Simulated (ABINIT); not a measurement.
# Optical-spectrum calculation, with input and output: Si (part 1 of 2)

- system: Si (P6₃/mmc, 4 atoms in the cell)
- method: Kohn-Sham DFT of a periodic cell, LDA, HGH LDA, no spin polarisation (ABINIT 10.8.3)

The structure derives from a Materials Project entry.

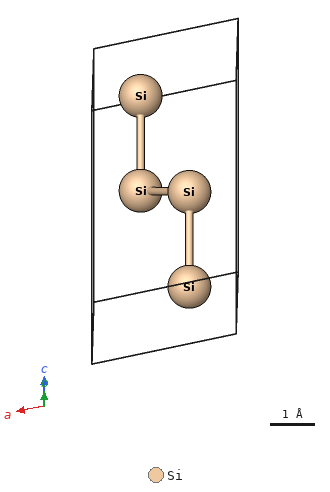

*The input geometry (ball-and-stick view of the cell of the calculation, seen at an oblique angle). An atom can appear more than once, as a periodic image.*

Near neighbours in the periodic cell (some may lie outside the picture): Si has 4 Si at 2.35 to 2.37 Å.

Input file:
```
# Datasets
ndtset 3

# Pseudopotentials
pp_dirpath "./"
pseudos "Si.hgh"

# Structure
acell 3*1.0 Angstrom
rprim
     3.8313174605     0.0000000000     0.0000000000
    -1.9156587303     3.3180182508     0.0000000000
     0.0000000000     0.0000000000     6.3326220002
ntypat 1
znucl 14
natom 4
typat 1 1 1 1
xred
            2/3            1/3   0.9369905000
            1/3            2/3   0.4369905000
            2/3            1/3   0.5630095000
            1/3            2/3   0.0630095000

# Plane-wave basis
ecut 14.0

# k points
ngkpt 8 8 4
nshiftk 1
shiftk 0.0 0.0 0.5
istwfk *1

# Exchange and correlation
ixc 7

# Bands and occupations
occopt 1

# SCF cycle
nstep 80
diemac 6.0

# Output
iomode 3
prteig 0
prtebands 0

# Dataset 1: ground state
nband1 8
tolvrs1 1.0e-12
prtden1 1
prtwf1 0
kptopt1 1

# Dataset 2: empty bands at fixed density
iscf2 -2
getden2 1
nband2 18
nbdbuf2 4
tolwfr2 1.0e-12
nstep2 120
prtden2 0
kptopt2 1

# Dataset 3: wave functions and velocity matrix elements in the full zone
optdriver3 8
wfk_task3 "wfk_optics_fullbz"
getwfk3 2
nband3 14
kptopt3 1
prtevk3 1
inclvkb3 2
```

File optic.abi:
```
&FILES
 ddkfile_1 = 'runo_DS3_1_EVK.nc',
 ddkfile_2 = 'runo_DS3_2_EVK.nc',
 ddkfile_3 = 'runo_DS3_3_EVK.nc',
 wfkfile = 'runo_DS3_WFK.nc'
/
&PARAMETERS
 broadening = 0.003675,
 domega = 0.002,
 maxomega = 0.8,
 scissor = 0.000000,
 tolerance = 0.002
/
&COMPUTATIONS
 num_lin_comp = 2,
 lin_comp = 11,33,
 num_nonlin_comp = 0
/
```

Machine: 1 thread of Arm Neoverse V1, 24 GiB of memory available, shared host.

Launched with:
```bash
abinit run.abi > log 2>&1
optic optic.abi > optic.log 2>&1
```

What the program printed:
```
.Version 10.8.3 of ABINIT
 DATASET    1 : space group P6_3/m m c (#194); Bravais hP (primitive hexag.)
================================================================================
 Values of the parameters that define the memory need for DATASET  1.
     intxc =       0    ionmov =       0      iscf =       7    lmnmax =       3
     lnmax =       3     mgfft =      45  mpssoang =       2    mqgrid =    3001
     natom =       4  nloc_mem =       1    nspden =       1   nspinor =       1
    nsppol =       1      nsym =      24    n1xccc =       0    ntypat =       1
    occopt =       1   xclevel =       1
       mpw =        1373          nfft =       32805          nkpt =          20
================================================================================
================================================================================

 DATASET    2 : space group P6_3/m m c (#194); Bravais hP (primitive hexag.)
================================================================================
 Values of the parameters that define the memory need for DATASET  2.
     intxc =       0    ionmov =       0      iscf =      -2    lmnmax =       3
     lnmax =       3     mgfft =      45  mpssoang =       2    mqgrid =    3001
     natom =       4  nloc_mem =       1    nspden =       1   nspinor =       1
    nsppol =       1      nsym =      24    n1xccc =       0    ntypat =       1
    occopt =       1   xclevel =       1
       mpw =        1373          nfft =       32805          nkpt =          20
================================================================================
================================================================================

 DATASET    3 : space group P6_3/m m c (#194); Bravais hP (primitive hexag.)
================================================================================
 Values of the parameters that define the memory need for DATASET  3.
     intxc =       0    ionmov =       0      iscf =       7    lmnmax =       3
     lnmax =       3     mgfft =      45  mpssoang =       2    mqgrid =    3001
     natom =       4  nloc_mem =       1    nspden =       1   nspinor =       1
    nsppol =       1      nsym =      24    n1xccc =       0    ntypat =       1
    occopt =       1   xclevel =       1
       mpw =        1373          nfft =       32805          nkpt =          20
================================================================================
================================================================================

--------------------------------------------------------------------------------
------------- Echo of variables that govern the present computation ------------
--------------------------------------------------------------------------------
 -outvars: echo values of preprocessed input variables --------
            acell      1.8897261259E+00  1.8897261259E+00  1.8897261259E+00 Bohr
              amu      2.80855000E+01
           diemac      6.00000000E+00
             ecut      1.40000000E+01 Hartree
           getden1          0
           getden2          1
           getden3          0
           getwfk1          0
           getwfk2          0
           getwfk3          2
             iscf1          7
             iscf2         -2
             iscf3          7
              ixc           7
           jdtset        1    2    3
         kptrlatt        8    0    0      0    8    0      0    0    4
          kptrlen      4.78676850E+01
            natom           4
            nband1          8
            nband2         18
            nband3         14
           nbdbuf1          0
           nbdbuf2          4
           nbdbuf3          0
           ndtset           3
            ngfft          27      27      45
             nkpt          20
            nstep1         80
            nstep2        120
            nstep3         80
             nsym          24
           ntypat           1
        optdriver1          0
        optdriver2          0
        optdriver3          8
           prtden1          1
           prtden2          0
           prtden3          1
        prtebands           0
           prteig           0
           prtevk1          0
           prtevk2          0
           prtevk3          1
            prtwf1          0
            prtwf2          1
            prtwf3          1
            rprim      3.8313174605E+00  0.0000000000E+00  0.0000000000E+00
                      -1.9156587303E+00  3.3180182508E+00  0.0000000000E+00
                       0.0000000000E+00  0.0000000000E+00  6.3326220002E+00
           shiftk      0.00000000E+00  0.00000000E+00  5.00000000E-01
          spgroup         194
           tolvrs1     1.00000000E-12
           tolvrs2     0.00000000E+00
           tolvrs3     0.00000000E+00
           tolwfr1     0.00000000E+00
           tolwfr2     1.00000000E-12
           tolwfr3     0.00000000E+00
            typat      1  1  1  1
         wfk_task1          0
         wfk_task2          0
         wfk_task3          7
           xangst      1.9156587302E+00  1.1060060836E+00  5.9336066543E+00
                      -3.3332940182E-11  2.2120121672E+00  2.7672956542E+00
                       1.9156587302E+00  1.1060060836E+00  3.5653263460E+00
                      -3.3332940182E-11  2.2120121672E+00  3.9901534592E-01
            xcart      3.6200703508E+00  2.0900485916E+00  1.1212891515E+01
                      -6.2990127915E-11  4.1800971832E+00  5.2294308958E+00
                       3.6200703508E+00  2.0900485916E+00  6.7374903435E+00
                      -6.2990127915E-11  4.1800971832E+00  7.5402972383E-01
             xred      6.6666666667E-01  3.3333333333E-01  9.3699050000E-01
                       3.3333333333E-01  6.6666666667E-01  4.3699050000E-01
                       6.6666666667E-01  3.3333333333E-01  5.6300950000E-01
                       3.3333333333E-01  6.6666666667E-01  6.3009500000E-02
            znucl       14.00000

================================================================================

 chkinp: Checking input parameters for consistency, jdtset=   1.

 chkinp: Checking input parameters for consistency, jdtset=   2.

 chkinp: Checking input parameters for consistency, jdtset=   3.

================================================================================
== DATASET  1 ==================================================================

--- !DatasetInfo
iteration_state: {dtset: 1, }
dimensions: {natom: 4, nkpt: 20, mband: 8, nsppol: 1, nspinor: 1, nspden: 1, mpw: 1373, }
cutoff_energies: {ecut:  14.0, pawecutdg:  -1.0, }
electrons: {nelect:   1.60000000E+01, charge:   0.00000000E+00, occopt:   1.00000000E+00, tsmear:   1.00000000E-02, }
meta: {optdriver: 0, ionmov: 0, optcell: 0, iscf: 7, paral_kgb: 0, }
...

 Exchange-correlation functional for the present dataset will be:
  LDA: Perdew-Wang 92 LSD fit to Ceperley-Alder data - ixc=7
  J.P.Perdew and Y.Wang, PRB 45, 13244 (1992)

 Real(R)+Recip(G) space primitive vectors, cartesian coordinates (Bohr,Bohr^-1):
 R(1)=  7.2401407  0.0000000  0.0000000  G(1)=  0.1381189  0.0797430  0.0000000
 R(2)= -3.6200704  6.2701458  0.0000000  G(2)=  0.0000000  0.1594859  0.0000000
 R(3)=  0.0000000  0.0000000 11.9669212  G(3)=  0.0000000  0.0000000  0.0835637
 Unit cell volume ucvol=  5.4325918E+02 bohr^3
 Angles (23,13,12)=  9.00000000E+01  9.00000000E+01  1.20000000E+02 degrees

 getcut: wavevector=  0.0000  0.0000  0.0000  ngfft=  27  27  45
         ecut(hartree)=     14.000   => boxcut(ratio)=   2.13415

--- Pseudopotential description ------------------------------------------------
- pspini: atom type   1  psp file is ./Si.hgh
  14.00000   4.00000     10605                znucl, zion, pspdat
    3    1    1    0      2001   0.00000      pspcod,pspxc,lmax,lloc,mmax,r2well

 pspatm : COMMENT -
  the projectors are not normalized,
  so that the KB energies are not consistent with
  definition in PRB44, 8503 (1991).
  However, this does not influence the results obtained hereafter.

  -3.18497630E+02                                ecore*ucvol(ha*bohr**3)
--------------------------------------------------------------------------------

================================================================================

--- !BeginCycle
iteration_state: {dtset: 1, }
solver: {iscf: 7, nstep: 80, nline: 4, wfoptalg: 0, }
tolerances: {tolvrs: 1.00E-12, }
...

     iter   Etot(hartree)      deltaE(h)  residm     vres2
 ETOT  1  -15.848434018139    -1.585E+01 2.671E-02 2.977E+01
 ETOT  2  -15.865339044741    -1.691E-02 9.353E-05 7.910E-01
 ETOT  3  -15.865504020391    -1.650E-04 2.623E-06 1.551E-02
 ETOT  4  -15.865506306073    -2.286E-06 2.653E-07 1.374E-04
 ETOT  5  -15.865506335717    -2.964E-08 9.874E-09 3.340E-06
 ETOT  6  -15.865506336765    -1.048E-09 1.270E-09 2.993E-08
 ETOT  7  -15.865506336795    -2.992E-11 4.889E-11 1.523E-10
 ETOT  8  -15.865506336797    -1.819E-12 6.426E-12 4.549E-12
 ETOT  9  -15.865506336797    -1.759E-13 2.351E-13 1.266E-12
 ETOT 10  -15.865506336797     3.375E-14 2.686E-14 8.710E-14

 At SCF step   10       vres2   =  8.71E-14 < tolvrs=  1.00E-12 =>converged.

 Cartesian components of stress tensor (hartree/bohr^3)
  sigma(1 1)=  1.12025919E-04  sigma(3 2)=  0.00000000E+00
  sigma(2 2)=  1.12025919E-04  sigma(3 1)=  0.00000000E+00
  sigma(3 3)=  1.07031998E-04  sigma(2 1)= -1.45739439E-14
```

The ABINIT run behind this (4 atoms in its input) took 16 s on one thread of Arm Neoverse V1. The machine was shared with other jobs, which can slow a run.
